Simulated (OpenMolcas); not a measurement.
# Os²⁺ among point charges: CASSCF and CASPT2 levels and susceptibility

How does a field of 6 point charges split the states of Os²⁺, and what χT follows?

The numbers are computed with OpenMolcas 26.06 (state-averaged CASSCF and CASPT2, spin-orbit coupling by RASSI with atomic mean-field integrals), except any that are marked as measured or tabulated.

## Step 1: The atom as given

| Quantity | Value |
| --- | --- |
| Species | Os²⁺ (osmium, Z = 76, 74 electrons) |
| Basis | ANO-RCC-VTZP [8s7p5d3f2g1h], 104 functions |
| Scalar Hamiltonian | DKH2, point nucleus |
| Inactive shells | 1s 2s 2p 3s 3p 3d 4s 4p 4d 4f 5s 5p |
| Active space | 6 electrons in 5 orbitals (5d) |
| Some configurations of this space | 5d6 |
| Orbitals | optimised for each spin and parity, averaged over all roots |

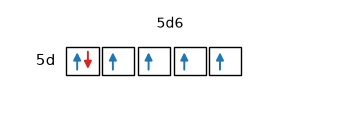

Occupation of the outer shells (arrows by Hund's rule).

The ion sits among 6 point charges of -0.85 e arranged as a tetragonal octahedron (D4h), 1.85 Å from the ion, with the axial distance 2.035 Å.

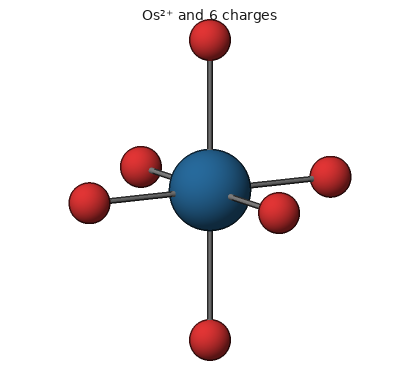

The ion and the point charges (red).

Each step is its own input file, run in one work folder so that later steps find the files of earlier ones. Labels, J, g values, rates, χT and fits are worked out afterwards by a script from the matrices that RASSI stores. The input lists half of the charges; inversion (Group=XYZ) makes the rest.

## Step 2: One- and two-electron integrals

The input, a.inp:

```
&GATEWAY
Coord
1

Os 0.0 0.0 0.0
Basis=ANO-RCC-VTZP
Group=XYZ
NoMove
AngMom=0.0 0.0 0.0
AMFI
XField
3 Angstrom 0
1.850000 0.000000 0.000000 -0.850000
0.000000 1.850000 0.000000 -0.850000
0.000000 0.000000 2.035000 -0.850000
&SEWARD
```

Started as:

```sh
> OMP_NUM_THREADS=1 MOLCAS_MEM=1689 MOLCAS_PROJECT=a pymolcas a.inp > a.log
```

Standard output:

```text
Basis set label: OS.ANO-RCC...8S7P5D3F2G1H.

      Electronic valence basis set:
      ------------------
      Associated Effective Charge  76.000000 au
      Associated Actual Charge     76.000000 au
      Nuclear Model: Point charge

      Shell  nPrim  nBasis  Cartesian Spherical Contaminant
         s      24       8        X
         p      21       7        X
         d      15       5                 X
         f      11       3                 X
         g       4       2                 X
         h       2       1                 X
                  Relativistic Douglas-Kroll-Hess integrals:
                    - DKH order of Hamiltonian: 2
                    - DKH order of Properties : 0
                  Atomic mean-field integrals
```

## Step 3: CASSCF: quintets of even parity, 5 roots

The input, a.inp:

```
&RASSCF
FileOrb=start.orb
Symmetry=1
Spin=5
nActEl=6 0 0
Inactive=15 19
Ras2=5 0
CIRoot=5 5 1
SDav=5
CIMx=300
Iter=120 100
PrWF=0.3
OrbListing=Nothing
MaxOrb=0
>>> COPY $Project.JobIph JOB001
```

start.orb holds the contracted functions of the basis, ordered by shell, or the orbitals of the step before.

Standard output (excerpt; [...] marks lines left out):

```text
[...]
      Number of active orbitals                  5
[...]
      Spin quantum number                      2.0
[...]
      Active orbitals                            5   0
[...]
      Number of CSFs                             5
      Number of root(s) required                 5
[...]
      Convergence after 19 iterations
[...]
      Natural orbitals and occupation numbers for root  1
      sym 1:   1.000000   2.000000   1.000000   1.000000   1.000000
      Natural orbitals and occupation numbers for root  2
      sym 1:   1.000000   1.000000   1.000000   2.000000   1.000000
      Natural orbitals and occupation numbers for root  3
      sym 1:   2.000000   1.000000   1.000000   1.000000   1.000000
::    RASSCF root number  1 Total energy: -17239.63166237
::    RASSCF root number  2 Total energy: -17239.63166237
::    RASSCF root number  3 Total energy: -17239.62822900
::    RASSCF root number  4 Total energy: -17239.59434219
::    RASSCF root number  5 Total energy: -17239.57835585
```

## Step 4: CASSCF: triplets of even parity, 45 roots

The input, a.inp:

```
&RASSCF
FileOrb=start.orb
Symmetry=1
Spin=3
nActEl=6 0 0
Inactive=15 19
Ras2=5 0
CIRoot=45 45 1
SDav=45
CIMx=300
Iter=120 100
PrWF=0.3
OrbListing=Nothing
MaxOrb=0
>>> COPY $Project.JobIph JOB002
```

Started as:

```sh
> OMP_NUM_THREADS=1 MOLCAS_MEM=1689 MOLCAS_PROJECT=a pymolcas a.inp > a.log
```

Standard output (excerpt; [...] marks lines left out):

```text
[...]
      Number of active orbitals                  5
[...]
      Spin quantum number                      1.0
[...]
      Active orbitals                            5   0
[...]
      Number of CSFs                            45
      Number of root(s) required                45
[...]
      Convergence after 32 iterations
[...]
      Natural orbitals and occupation numbers for root  1
      sym 1:   1.954888   1.920972   0.969463   1.056024   0.098653
      Natural orbitals and occupation numbers for root  2
      sym 1:   1.954888   1.056024   0.969463   1.920972   0.098653
      Natural orbitals and occupation numbers for root  3
      sym 1:   1.022742   1.944597   0.069538   1.944597   1.018526
::    RASSCF root number  1 Total energy: -17239.59336869
::    RASSCF root number  2 Total energy: -17239.59336869
::    RASSCF root number  3 Total energy: -17239.58399258
[...]
::    RASSCF root number 27 Total energy: -17239.50158534
::    RASSCF root number 28 Total energy: -17239.50110931
::    RASSCF root number 29 Total energy: -17239.49633816
::    RASSCF root number 30 Total energy: -17239.49633816
```

## Step 5: CASSCF: singlets of even parity, 50 roots

The input, a.inp:

```
&RASSCF
FileOrb=start.orb
Symmetry=1
Spin=1
nActEl=6 0 0
Inactive=15 19
Ras2=5 0
CIRoot=50 50 1
SDav=50
CIMx=300
Iter=120 100
PrWF=0.3
OrbListing=Nothing
MaxOrb=0
>>> COPY $Project.JobIph JOB003
```

Standard output (excerpt; [...] marks lines left out):

```text
[...]
      Number of active orbitals                  5
[...]
      Spin quantum number                      0.0
[...]
      Active orbitals                            5   0
[...]
      Number of CSFs                            50
      Number of root(s) required                50
[...]
      Convergence after 12 iterations
[...]
      Natural orbitals and occupation numbers for root  1
      sym 1:   1.963822   1.954368   0.052065   1.954368   0.075376
      Natural orbitals and occupation numbers for root  2
      sym 1:   1.971710   1.143672   0.179902   1.837299   0.867417
      Natural orbitals and occupation numbers for root  3
      sym 1:   1.837299   1.971710   0.179902   1.143672   0.867417
::    RASSCF root number  1 Total energy: -17239.58779870
::    RASSCF root number  2 Total energy: -17239.55800445
::    RASSCF root number  3 Total energy: -17239.55800445
[...]
::    RASSCF root number 27 Total energy: -17239.45976787
::    RASSCF root number 28 Total energy: -17239.45629325
::    RASSCF root number 29 Total energy: -17239.44697977
::    RASSCF root number 30 Total energy: -17239.44697977
```

(Continued in part 2 of 2.)

Two timed runs behind this needed 63 s of wall time each, on one thread (processor not recorded).
